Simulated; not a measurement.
# In2O3 (R-3c): Zn in place of In, part 2 of 4

What happens around Zn in place of In in In2O3 (R-3c)? The defect sits in a supercell of 40 host atoms, whose cell is held, in several charge states.

DFT PBEsol, scalar-relativistic, plane waves, PAW.

### Step 4. The output, continued: Zn_In, charge +0, atoms relaxed at the host's cell

Output, continued:

```text
  k-point 1 ↑: bands = ["-8.9538", "-8.6850", "-8.6742", "-8.6422", "-8.4507", "-8.4225", "-8.4063", "-8.2404", "-8.2302", "-8.2195", "-8.1968", "-8.1815", "-8.1665", "-8.1431", "-8.1245", "-8.1123", "-8.0962", "-8.0852", "-8.0479", "-8.0188", "-7.9976", "-7.9434", "-7.8919", "-7.8790", "-3.8490", "-3.8433", "-3.8321", "-3.8159", "-3.8075", "-3.7974", "-3.7899", "-3.7707", "-3.7633", "-3.7581", "-3.7485", "-3.7333", "-3.7257", "-3.7224", "-3.7081", "-3.6996", "-3.6941", "-3.6873", "-3.6846", "-3.6717", "-3.6554", "-3.6493", "-3.6377", "-3.6353", "-3.6274", "-3.6184", "-3.6011", "-3.5793", "-3.5747", "-3.5682", "-3.5589", "-3.5505", "-3.5399", "-3.5336", "-3.5196", "-3.5106", "-3.5019", "-3.4960", "-3.4895", "-3.4730", "-3.4660", "-3.4623", "-3.4371", "-3.4316", "-3.4214", "-3.4122", "-3.4056", "-3.4009", "-3.3884", "-3.3791", "-3.3623", "-3.3544", "-3.3463", "-3.3273", "-3.3220", "-3.3092", "-3.2974", "-3.2810", "-3.2550", "-3.2503", "-3.1968", "-3.1807", "-3.1346", "-3.1168", "-3.0805", "-3.0756", "-3.0509", "-2.8576", "-2.8213", "-2.6989", "-2.6313", "-2.5492", "-2.4852", "-2.4504", "-2.4096", "2.9451", "3.1119", "3.2320", "3.3269", "3.3574", "3.4513", "3.5744", "3.6077", "3.7159", "3.7407", "3.8648", "3.9285", "3.9979", "4.0392", "4.2047", "4.2703", "4.3910", "4.6236", "4.6971", "4.9041", "4.9491", "5.1036", "5.2433", "5.3352", "5.3687", "5.4073", "5.4804", "5.4969", "5.6658", "5.7162", "5.9145", "5.9454", "6.1280", "6.2019", "6.2189", "6.2692", "6.2855", "6.3151", "6.4809", "6.4949", "6.5692", "6.5988", "6.6280", "6.6522", "6.6888", "6.9643", "7.0770", "7.0883", "7.2667", "7.2952", "7.3042", "7.3267", "7.3402", "7.4413", "7.4684", "7.5729", "7.7294", "7.7708", "7.8013", "7.8158", "7.8586", "7.8728", "7.9643", "7.9783", "7.9927", "7.9981", "8.0252", "8.0792", "8.1240", "8.1525", "8.1597", "8.1786", "8.2280", "8.2394", "8.2811", "8.3233", "8.3980", "11.1503", "12.8071", "12.8908", "12.9852", "13.7060", "13.9081", "13.9815", "14.2147", "14.2599", "14.2785", "14.3345", "14.3920", "14.5801", "14.7984", "15.0288", "15.5227", "15.8047", "15.8903", "16.1274", "16.1775", "16.3410", "16.4024", "16.4747", "16.8157", "16.9278", "17.1488", "17.2186", "17.5748", "17.7741", "18.1161", "18.1378", "18.1802", "18.5094", "18.5531", "18.6184", "18.6680", "18.6947", "18.7613", "18.8189", "18.9134", "18.9757"]
  k-point 0 ↓: bands = ["-8.9247", "-8.6457", "-8.6179", "-8.5765", "-8.4304", "-8.3886", "-8.3607", "-8.2342", "-8.2267", "-8.2044", "-8.1514", "-8.1069", "-8.1032", "-8.0929", "-8.0917", "-8.0404", "-8.0334", "-8.0203", "-8.0152", "-7.9627", "-7.9322", "-7.8681", "-7.7626", "-7.7505", "-3.8477", "-3.8451", "-3.8395", "-3.8281", "-3.8047", "-3.7857", "-3.7855", "-3.7793", "-3.7633", "-3.7571", "-3.7472", "-3.7356", "-3.7093", "-3.7073", "-3.7001", "-3.6920", "-3.6916", "-3.6697", "-3.6689", "-3.6675", "-3.6620", "-3.6495", "-3.6426", "-3.6197", "-3.6160", "-3.6159", "-3.6127", "-3.6083", "-3.5696", "-3.5689", "-3.5540", "-3.5446", "-3.5352", "-3.5281", "-3.5227", "-3.4946", "-3.4896", "-3.4846", "-3.4770", "-3.4657", "-3.4637", "-3.4602", "-3.4513", "-3.4331", "-3.4271", "-3.4245", "-3.4218", "-3.4045", "-3.3962", "-3.3535", "-3.3513", "-3.3489", "-3.3447", "-3.3406", "-3.3301", "-3.3197", "-3.2990", "-3.2865", "-3.2674", "-3.2598", "-3.2549", "-3.2538", "-3.1173", "-3.1030", "-3.0461", "-3.0283", "-3.0090", "-2.7965", "-2.7925", "-2.7337", "-2.5910", "-2.5525", "-2.4645", "-2.4472", "-2.4099", "2.9219", "3.1098", "3.1297", "3.2426", "3.4510", "3.5772", "3.5781", "3.8665", "3.9105", "3.9110", "3.9573", "3.9849", "4.0342", "4.2108", "4.2457", "4.2543", "4.5034", "4.6374", "4.7021", "4.7782", "4.7787", "4.8124", "5.2552", "5.2663", "5.3190", "5.6579", "5.6623", "5.7207", "5.8004", "5.8163", "5.8864", "6.0562", "6.0760", "6.1404", "6.1426", "6.3697", "6.4010", "6.4679", "6.6561", "6.6921", "6.6999", "6.7170", "6.7525", "6.8173", "6.8253", "7.0294", "7.0446", "7.0741", "7.0882", "7.1193", "7.1408", "7.1621", "7.1949", "7.5139", "7.5492", "7.5803", "7.7726", "7.7730", "7.7767", "7.9707", "7.9868", "8.0191", "8.0196", "8.0610", "8.1481", "8.1610", "8.1762", "8.1792", "8.1900", "8.1906", "8.2254", "8.2425", "8.3018", "8.3177", "8.3495", "8.5284", "8.5308", "10.9858", "13.1024", "13.1347", "13.2285", "13.6467", "13.8974", "13.9152", "13.9163", "13.9464", "13.9845", "14.2078", "14.5992", "14.6111", "14.7098", "15.0650", "15.5615", "15.5710", "15.5953", "15.8629", "16.8459", "16.8715", "16.8762", "17.1172", "17.3946", "17.5490", "17.5844", "17.6279", "17.6954", "17.7438", "17.8367", "17.8890", "17.9106", "18.0704", "18.1072", "18.1898", "18.2071", "18.3758", "18.4508", "18.4722", "18.6327", "19.1764"]
  k-point 1 ↓: bands = ["-8.9144", "-8.6515", "-8.6421", "-8.5798", "-8.4062", "-8.3851", "-8.3627", "-8.2099", "-8.2072", "-8.1862", "-8.1672", "-8.1465", "-8.1302", "-8.0959", "-8.0813", "-8.0642", "-8.0302", "-8.0123", "-8.0084", "-7.9615", "-7.9437", "-7.8351", "-7.7654", "-7.7542", "-3.8475", "-3.8418", "-3.8307", "-3.8143", "-3.8062", "-3.7964", "-3.7887", "-3.7697", "-3.7623", "-3.7570", "-3.7473", "-3.7318", "-3.7240", "-3.7207", "-3.7067", "-3.6984", "-3.6925", "-3.6862", "-3.6831", "-3.6703", "-3.6539", "-3.6479", "-3.6362", "-3.6336", "-3.6261", "-3.6166", "-3.5996", "-3.5779", "-3.5729", "-3.5669", "-3.5574", "-3.5493", "-3.5382", "-3.5327", "-3.5184", "-3.5097", "-3.5012", "-3.4952", "-3.4885", "-3.4721", "-3.4651", "-3.4615", "-3.4363", "-3.4311", "-3.4203", "-3.4116", "-3.4046", "-3.4003", "-3.3877", "-3.3783", "-3.3617", "-3.3538", "-3.3458", "-3.3268", "-3.3209", "-3.3072", "-3.2964", "-3.2782", "-3.2534", "-3.2455", "-3.1917", "-3.1763", "-3.1301", "-3.1103", "-3.0752", "-3.0700", "-3.0455", "-2.8477", "-2.8116", "-2.6853", "-2.6203", "-2.5352", "-2.4772", "-2.4437", "-2.4009", "2.9707", "3.1373", "3.2718", "3.3853", "3.4000", "3.4921", "3.6076", "3.6590", "3.7447", "3.7737", "3.9131", "3.9844", "4.0632", "4.1044", "4.2628", "4.3195", "4.4401", "4.6591", "4.7382", "4.9376", "4.9955", "5.1375", "5.2801", "5.3661", "5.4023", "5.4433", "5.5216", "5.5430", "5.7037", "5.7577", "5.9519", "5.9844", "6.1673", "6.2412", "6.2566", "6.3088", "6.3314", "6.3636", "6.5230", "6.5429", "6.6131", "6.6378", "6.6739", "6.7026", "6.7670", "7.0080", "7.1156", "7.1627", "7.3094", "7.3389", "7.3595", "7.3775", "7.4039", "7.4984", "7.5293", "7.6327", "7.7778", "7.8094", "7.8452", "7.8707", "7.9146", "7.9320", "8.0059", "8.0193", "8.0432", "8.0646", "8.0888", "8.1241", "8.1703", "8.1994", "8.2113", "8.2356", "8.2877", "8.2966", "8.3705", "8.4979", "8.5326", "11.1791", "12.8383", "12.9215", "13.0084", "13.7318", "13.9304", "14.0028", "14.2320", "14.2765", "14.2983", "14.3570", "14.4104", "14.6004", "14.8200", "15.0548", "15.5733", "15.8184", "15.9060", "16.1402", "16.1873", "16.3532", "16.4120", "16.4949", "16.8276", "16.9393", "17.1607", "17.2302", "17.5889", "17.7924", "18.1340", "18.1576", "18.2007", "18.5280", "18.5675", "18.6315", "18.6847", "18.7092", "18.7724", "18.8319", "18.9270", "18.9933"]
--- Relaxed structure (4 steps of the walk, 4 accepted, 0 SCFs on fresh bases) ---
  F+E_penalty+E_count = -99623.22431322 eV   max|allowed force component| = 2.917e-2 eV/Å
  atoms:
    - { symbol: Zn, position: [0.6427635702843011, 0.6427635702843011, 0.6427635702843013] }
    - { symbol: In, position: [0.14307645158720023, 0.14231746360939895, 0.6442142446849927] }
    - { symbol: In, position: [0.142317463609399, 0.6442142446849926, 0.14307645158720042] }
    - { symbol: In, position: [0.6442142446849926, 0.14307645158720023, 0.14231746360939906] }
    - { symbol: In, position: [0.8536362559477219, 0.8536362559477219, 0.853636255947722] }
    - { symbol: In, position: [0.3603794148916778, 0.3600354144369933, 0.8564766861823225] }
    - { symbol: In, position: [0.36003541443699344, 0.8564766861823225, 0.3603794148916781] }
    - { symbol: In, position: [0.8564766861823225, 0.36037941489167796, 0.3600354144369936] }
    - { symbol: In, position: [0.3573779055248741, 0.3573779055248741, 0.3573779055248742] }
    - { symbol: In, position: [0.8541842892931835, 0.8551001473546476, 0.361976926046917] }
    - { symbol: In, position: [0.8551001473546476, 0.36197692604691695, 0.8541842892931837] }
    - { symbol: In, position: [0.361976926046917, 0.8541842892931836, 0.855100147354648] }
    - { symbol: In, position: [0.14198703313719832, 0.14198703313719832, 0.14198703313719838] }
    - { symbol: In, position: [0.6423423936175574, 0.6417184289925429, 0.14499533339965742] }
    - { symbol: In, position: [0.6417184289925428, 0.1449953333996572, 0.6423423936175576] }
    - { symbol: In, position: [0.14499533339965726, 0.6423423936175575, 0.6417184289925432] }
    - { symbol: O, position: [0.6021246655106993, 0.24966039653153926, 0.39695798670468896] }
    - { symbol: O, position: [0.10234557774852476, 0.7511507174759089, 0.3982476239584202] }
    - { symbol: O, position: [0.10056229910825731, 0.2524230111077937, 0.8978053538135968] }
    - { symbol: O, position: [0.604234028695891, 0.7439129062963532, 0.8970426520428993] }
    - { symbol: O, position: [0.24966039653153926, 0.39695798670468885, 0.6021246655106993] }
    - { symbol: O, position: [0.7439129062963532, 0.8970426520428992, 0.6042340286958912] }
    - { symbol: O, position: [0.751150717475909, 0.39824762395842006, 0.10234557774852493] }
    - { symbol: O, position: [0.25242301110779364, 0.8978053538135966, 0.10056229910825742] }
    - { symbol: O, position: [0.3969579867046888, 0.6021246655106992, 0.24966039653153937] }
    - { symbol: O, position: [0.8978053538135968, 0.10056229910825731, 0.25242301110779386] }
    - { symbol: O, position: [0.8970426520428992, 0.604234028695891, 0.7439129062963533] }
    - { symbol: O, position: [0.3982476239584201, 0.10234557774852476, 0.7511507174759091] }
    - { symbol: O, position: [0.40525477939174204, 0.7450031905454085, 0.6035600230318403] }
    - { symbol: O, position: [0.8981373642706525, 0.24791849578723502, 0.6020329521426195] }
    - { symbol: O, position: [0.8967850541037199, 0.7495313782516094, 0.1021866481590673] }
    - { symbol: O, position: [0.39852375000505547, 0.2507641240040478, 0.10125306232124082] }
    - { symbol: O, position: [0.6035600230318404, 0.40525477939174226, 0.7450031905454089] }
    - { symbol: O, position: [0.10218664815906697, 0.8967850541037196, 0.7495313782516094] }
    - { symbol: O, position: [0.1012530623212407, 0.3985237500050555, 0.25076412400404796] }
    - { symbol: O, position: [0.6020329521426195, 0.8981373642706525, 0.24791849578723524] }
    - { symbol: O, position: [0.7450031905454084, 0.6035600230318402, 0.40525477939174226] }
    - { symbol: O, position: [0.2507641240040478, 0.10125306232124065, 0.3985237500050556] }
    - { symbol: O, position: [0.24791849578723507, 0.6020329521426194, 0.8981373642706525] }
    - { symbol: O, position: [0.7495313782516093, 0.10218664815906692, 0.8967850541037197] }
--- Löwdin populations: 40 sites ---
  site symbol       q [e]    m [muB]
     0     Zn     10.4468     0.0604
     1     In     11.8600    -0.0024
     2     In     11.8600    -0.0024
     3     In     11.8600    -0.0024
     4     In     11.8844    -0.0067
     5     In     11.8683    -0.0040
     6     In     11.8683    -0.0040
     7     In     11.8683    -0.0040
     8     In     11.8594    -0.0016
     9     In     11.8783    -0.0057
    10     In     11.8783    -0.0057
    11     In     11.8783    -0.0057
    12     In     11.8607    -0.0020
    13     In     11.8668    -0.0050
    14     In     11.8668    -0.0050
    15     In     11.8668    -0.0050
    16      O      6.7122     0.0126
    17      O      6.7120     0.0153
    18      O      6.7098     0.0200
    19      O      6.7427     0.1144
    20      O      6.7122     0.0126
    21      O      6.7427     0.1144
    22      O      6.7120     0.0153
    23      O      6.7098     0.0200
    24      O      6.7122     0.0126
    25      O      6.7098     0.0200
    26      O      6.7427     0.1144
    27      O      6.7120     0.0153
    28      O      6.7762     0.1105
    29      O      6.7104     0.0197
    30      O      6.7072     0.0348
    31      O      6.7131     0.0085
    32      O      6.7762     0.1105
    33      O      6.7072     0.0348
    34      O      6.7131     0.0085
    35      O      6.7104     0.0197
    36      O      6.7762     0.1105
    37      O      6.7131     0.0085
    38      O      6.7104     0.0197
    39      O      6.7072     0.0348
  spilling = 0.003354 (of n_electrons = 351.000000)
```

Run time: 84 s. Hardware: 8 threads of Arm Neoverse V1, shared host; peak memory 2.4 GiB.

The steps of the relaxation:

| step | energy from step 1 (eV/cell) | largest force component (eV/Å) |
| --- | --- | --- |
| 1 | 0.0000 | 0.6089 |
| 2 | -0.1080 | 0.2001 |
| 3 | -0.1291 | 0.0824 |
| 4 | -0.1315 | 0.0292 |

Step 1 is the start.

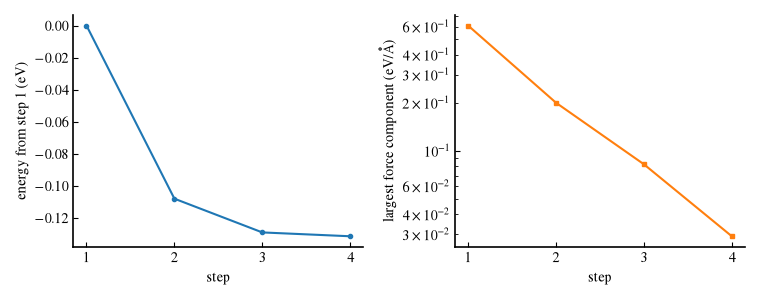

Energy and largest force along the relaxation.

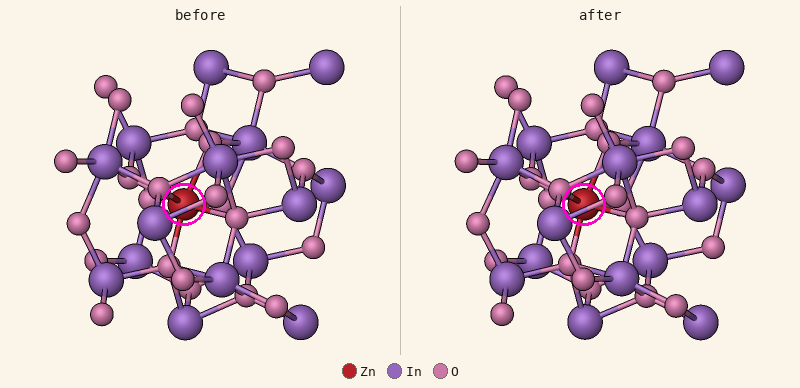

The structure before (left) and after (right), drawn at the same scale. Each atom of the cell is drawn once, at one copy chosen for all pictures, so bonds across the cell's faces may be missing.

The largest move, 0.07 Å, is shared by several atoms, O33 among them.

It ends with free energy -99623.224 eV, no gap on the mesh, cell moment 1.00 μB.

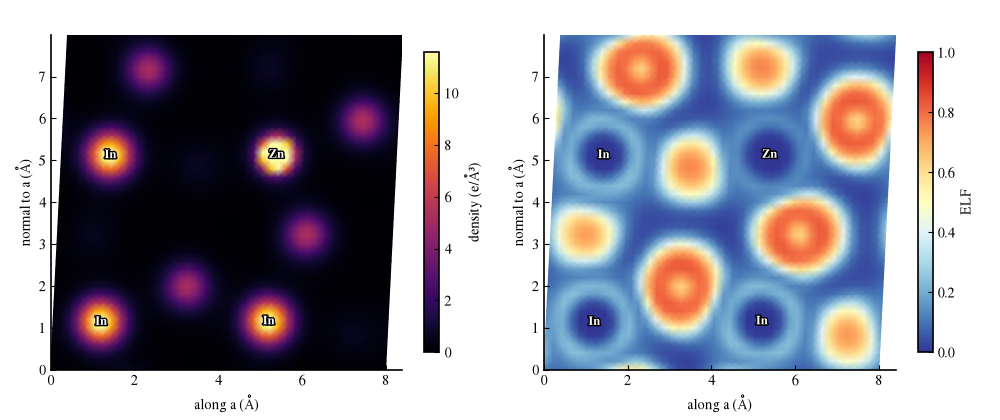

Density (left) and ELF (right) in a lattice plane of the grid's cell (edges 8.00 and 8.00 Å, at 0.642 of the third edge), which holds Zn and In. Only atoms in the plane are labelled; the density scale stops at 11.57 e/Å³. Both are smooth fields of the valence electrons: close to the nuclei they are not physical.

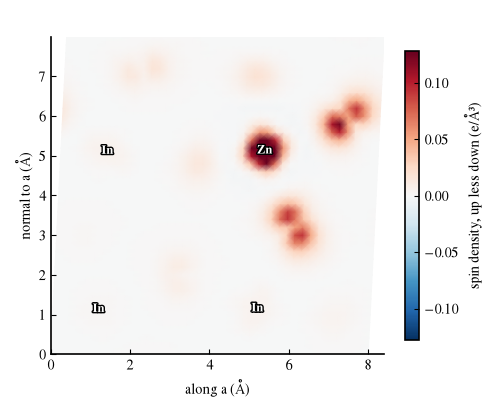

Spin density in a lattice plane of the grid's cell (edges 8.00 and 8.00 Å, at 0.642 of the third edge), which holds Zn and In.

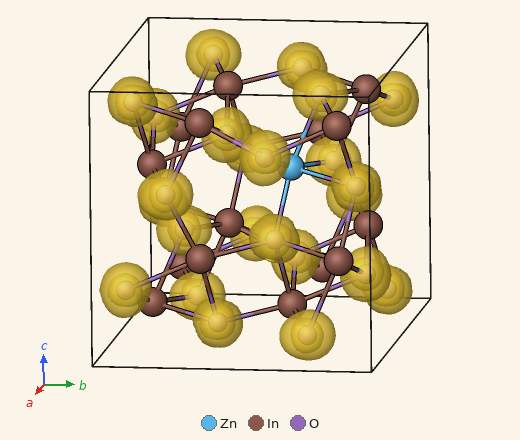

Surface of ELF = 0.79, drawn in one cell.

Maxima of ELF outside the ion cores: 0.85 in the shell around O, 0.6 Å from O.

(Part 2 of 4 ends here.)
